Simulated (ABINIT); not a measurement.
Run report: C, optical-spectrum calculation (part 1 of 2)

- system: C (P6₃/mmc, 4 atoms in the cell)
- method: Kohn-Sham DFT of a periodic cell, LDA, PseudoDojo NC SR LDA v0.4.1 standard, no spin polarisation (ABINIT 10.8.3)

The structure derives from an entry of the Crystallography Open Database.

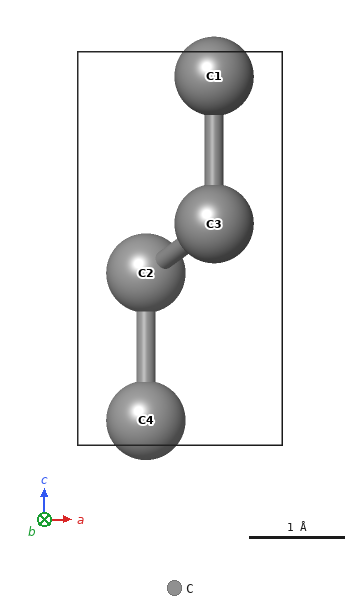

Fig. 1: The input geometry (ball-and-stick view of the cell of the calculation, along the b axis; atoms are numbered from 1 in the order of the input).

Input
```
ndtset 3

pp_dirpath "./"
pseudos "C.upf"

acell 3*1.0 Angstrom
rprim
     2.4875265700     0.0000000000     0.0000000000
    -1.2437632800     2.1542612000     0.0000000000
     0.0000000000     0.0000000000     4.1425335800
ntypat 1
znucl 6
natom 4
typat 1 1 1 1
chkprim 0
chksymtnons 0
tolsym 1.0e-6
xred
            2/3            1/3   0.9371559400
            1/3            2/3   0.4371559400
            2/3            1/3   0.5628440600
            1/3            2/3   0.0628440600

ecut 1115.666836 eV
ecutsm 0.5

ngkpt 12 12 8
nshiftk 1
shiftk 0.0 0.0 0.5
istwfk *1

ixc 7

occopt 1

nstep 80
diemac 6.0

iomode 3
prteig 0
prtebands 0

nband1 8
tolvrs1 1.0e-12
prtden1 1
prtwf1 0
kptopt1 1

iscf2 -2
getden2 1
nband2 18
nbdbuf2 4
tolwfr2 1.0e-12
nstep2 120
prtden2 0
kptopt2 1

optdriver3 8
wfk_task3 "wfk_optics_fullbz"
getwfk3 2
nband3 14
kptopt3 1
prtevk3 1
inclvkb3 2
```

File optic.abi
```
&FILES
 ddkfile_1 = 'runo_DS3_1_EVK.nc',
 ddkfile_2 = 'runo_DS3_2_EVK.nc',
 ddkfile_3 = 'runo_DS3_3_EVK.nc',
 wfkfile = 'runo_DS3_WFK.nc'
/
&PARAMETERS
 broadening = 0.003675,
 domega = 0.002,
 maxomega = 0.8,
 scissor = 0.036749,
 tolerance = 0.002
/
&COMPUTATIONS
 num_lin_comp = 2,
 lin_comp = 11,33,
 num_nonlin_comp = 0
/
```

Command:
```bash
abinit run.abi > log 2>&1
optic optic.abi > optic.log 2>&1
```

What the program printed
```
.Version 10.8.3 of ABINIT
 DATASET    1 : space group P6_3/m m c (#194); Bravais hP (primitive hexag.)
================================================================================
 Values of the parameters that define the memory need for DATASET  1.
     intxc =       0    ionmov =       0      iscf =       7    lmnmax =       4
     lnmax =       4     mgfft =      48  mpssoang =       2    mqgrid =    3001
     natom =       4  nloc_mem =       1    nspden =       1   nspinor =       1
    nsppol =       1      nsym =      24    n1xccc =    2501    ntypat =       1
    occopt =       1   xclevel =       1
       mpw =        1896          nfft =       43200          nkpt =          76
================================================================================
================================================================================

 DATASET    2 : space group P6_3/m m c (#194); Bravais hP (primitive hexag.)
================================================================================
 Values of the parameters that define the memory need for DATASET  2.
     intxc =       0    ionmov =       0      iscf =      -2    lmnmax =       4
     lnmax =       4     mgfft =      48  mpssoang =       2    mqgrid =    3001
     natom =       4  nloc_mem =       1    nspden =       1   nspinor =       1
    nsppol =       1      nsym =      24    n1xccc =    2501    ntypat =       1
    occopt =       1   xclevel =       1
       mpw =        1896          nfft =       43200          nkpt =          76
================================================================================
================================================================================

 DATASET    3 : space group P6_3/m m c (#194); Bravais hP (primitive hexag.)
================================================================================
 Values of the parameters that define the memory need for DATASET  3.
     intxc =       0    ionmov =       0      iscf =       7    lmnmax =       4
     lnmax =       4     mgfft =      48  mpssoang =       2    mqgrid =    3001
     natom =       4  nloc_mem =       1    nspden =       1   nspinor =       1
    nsppol =       1      nsym =      24    n1xccc =    2501    ntypat =       1
    occopt =       1   xclevel =       1
       mpw =        1896          nfft =       43200          nkpt =          76
================================================================================
================================================================================

--------------------------------------------------------------------------------
------------- Echo of variables that govern the present computation ------------
--------------------------------------------------------------------------------
 -outvars: echo values of preprocessed input variables --------
            acell      1.8897261259E+00  1.8897261259E+00  1.8897261259E+00 Bohr
              amu      1.20110000E+01
          chkprim           0
      chksymtnons           0
           diemac      6.00000000E+00
             ecut      4.10000000E+01 Hartree
           ecutsm      5.00000000E-01 Hartree
           getden1          0
           getden2          1
           getden3          0
           getwfk1          0
           getwfk2          0
           getwfk3          2
             iscf1          7
             iscf2         -2
             iscf3          7
              ixc           7
           jdtset        1    2    3
                       outvar_i_n : Printing only first  50 k-points.
         kptrlatt       12    0    0      0   12    0      0    0    8
          kptrlen      5.64089273E+01
            natom           4
            nband1          8
            nband2         18
            nband3         14
           nbdbuf1          0
           nbdbuf2          4
           nbdbuf3          0
           ndtset           3
            ngfft          30      30      48
             nkpt          76
            nstep1         80
            nstep2        120
            nstep3         80
             nsym          24
           ntypat           1
        optdriver1          0
        optdriver2          0
        optdriver3          8
           prtden1          1
           prtden2          0
           prtden3          1
        prtebands           0
           prteig           0
           prtevk1          0
           prtevk2          0
           prtevk3          1
            prtwf1          0
            prtwf2          1
            prtwf3          1
            rprim      2.4875265700E+00  0.0000000000E+00  0.0000000000E+00
                      -1.2437632800E+00  2.1542612000E+00  0.0000000000E+00
                       0.0000000000E+00  0.0000000000E+00  4.1425335800E+00
           shiftk      0.00000000E+00  0.00000000E+00  5.00000000E-01
          spgroup         194
           tolsym      1.00000000E-06
           tolvrs1     1.00000000E-12
           tolvrs2     0.00000000E+00
           tolvrs3     0.00000000E+00
           tolwfr1     0.00000000E+00
           tolwfr2     1.00000000E-12
           tolwfr3     0.00000000E+00
            typat      1  1  1  1
         wfk_task1          0
         wfk_task2          0
         wfk_task3          7
                       outvars : Printing only first  50 k-points.
           xangst      1.2437632867E+00  7.1808706667E-01  3.8821999511E+00
                       3.3333334326E-09  1.4361741333E+00  1.8109331611E+00
                       1.2437632867E+00  7.1808706667E-01  2.3316004189E+00
                       3.3333334326E-09  1.4361741333E+00  2.6033362885E-01
            xcart      2.3503719773E+00  1.3569878906E+00  7.3362946737E+00
                       6.2990872740E-09  2.7139757811E+00  3.4221677069E+00
                       2.3503719773E+00  1.3569878906E+00  4.4060862267E+00
                       6.2990872740E-09  2.7139757811E+00  4.9195925990E-01
             xred      6.6666666667E-01  3.3333333333E-01  9.3715594000E-01
                       3.3333333333E-01  6.6666666667E-01  4.3715594000E-01
                       6.6666666667E-01  3.3333333333E-01  5.6284406000E-01
                       3.3333333333E-01  6.6666666667E-01  6.2844060000E-02
            znucl        6.00000

================================================================================

 chkinp: Checking input parameters for consistency, jdtset=   1.

 chkinp: Checking input parameters for consistency, jdtset=   2.

 chkinp: Checking input parameters for consistency, jdtset=   3.

================================================================================
== DATASET  1 ==================================================================

--- !DatasetInfo
iteration_state: {dtset: 1, }
dimensions: {natom: 4, nkpt: 76, mband: 8, nsppol: 1, nspinor: 1, nspden: 1, mpw: 1896, }
cutoff_energies: {ecut:  41.0, pawecutdg:  -1.0, }
electrons: {nelect:   1.60000000E+01, charge:   0.00000000E+00, occopt:   1.00000000E+00, tsmear:   1.00000000E-02, }
meta: {optdriver: 0, ionmov: 0, optcell: 0, iscf: 7, paral_kgb: 0, }
...

 Exchange-correlation functional for the present dataset will be:
  LDA: Perdew-Wang 92 LSD fit to Ceperley-Alder data - ixc=7
  J.P.Perdew and Y.Wang, PRB 45, 13244 (1992)

 Real(R)+Recip(G) space primitive vectors, cartesian coordinates (Bohr,Bohr^-1):
 R(1)=  4.7007439  0.0000000  0.0000000  G(1)=  0.2127323  0.1228210  0.0000000
 R(2)= -2.3503720  4.0709637  0.0000000  G(2)=  0.0000000  0.2456421  0.0000000
 R(3)=  0.0000000  0.0000000  7.8282539  G(3)=  0.0000000  0.0000000  0.1277424
 Unit cell volume ucvol=  1.4980583E+02 bohr^3
 Angles (23,13,12)=  9.00000000E+01  9.00000000E+01  1.20000000E+02 degrees

 getcut: wavevector=  0.0000  0.0000  0.0000  ngfft=  30  30  48
         ecut(hartree)=     41.000   => boxcut(ratio)=   2.12725

--- Pseudopotential description ------------------------------------------------
- pspini: atom type   1  psp file is ./C.upf
   6.00000   4.00000  180309                  znucl, zion, pspdat
12 -1012 1 -1 1234                            pspcod,pspxc,lmax,lloc,mmax
     nproj     2     2

   2.78465922E+02                                ecore*ucvol(ha*bohr**3)
--------------------------------------------------------------------------------

================================================================================

--- !BeginCycle
iteration_state: {dtset: 1, }
solver: {iscf: 7, nstep: 80, nline: 4, wfoptalg: 0, }
tolerances: {tolvrs: 1.00E-12, }
...

     iter   Etot(hartree)      deltaE(h)  residm     vres2
 ETOT  1  -24.078703071513    -2.408E+01 2.074E-01 1.308E+02
 ETOT  2  -24.124970243730    -4.627E-02 1.334E-04 1.029E+00
 ETOT  3  -24.125151625309    -1.814E-04 1.311E-05 1.106E-02
 ETOT  4  -24.125152672410    -1.047E-06 1.463E-07 2.183E-05
 ETOT  5  -24.125152675581    -3.171E-09 6.831E-09 5.870E-08
 ETOT  6  -24.125152675641    -5.973E-11 3.347E-10 2.627E-10
 ETOT  7  -24.125152675642    -1.712E-12 6.845E-12 1.522E-12
 ETOT  8  -24.125152675642     2.380E-13 6.300E-13 6.504E-15

 At SCF step    8       vres2   =  6.50E-15 < tolvrs=  1.00E-12 =>converged.

 Cartesian components of stress tensor (hartree/bohr^3)
  sigma(1 1)= -2.21189731E-07  sigma(3 2)=  0.00000000E+00
  sigma(2 2)= -2.21164287E-07  sigma(3 1)=  0.00000000E+00
  sigma(3 3)= -8.16935410E-07  sigma(2 1)= -2.87990728E-11
```
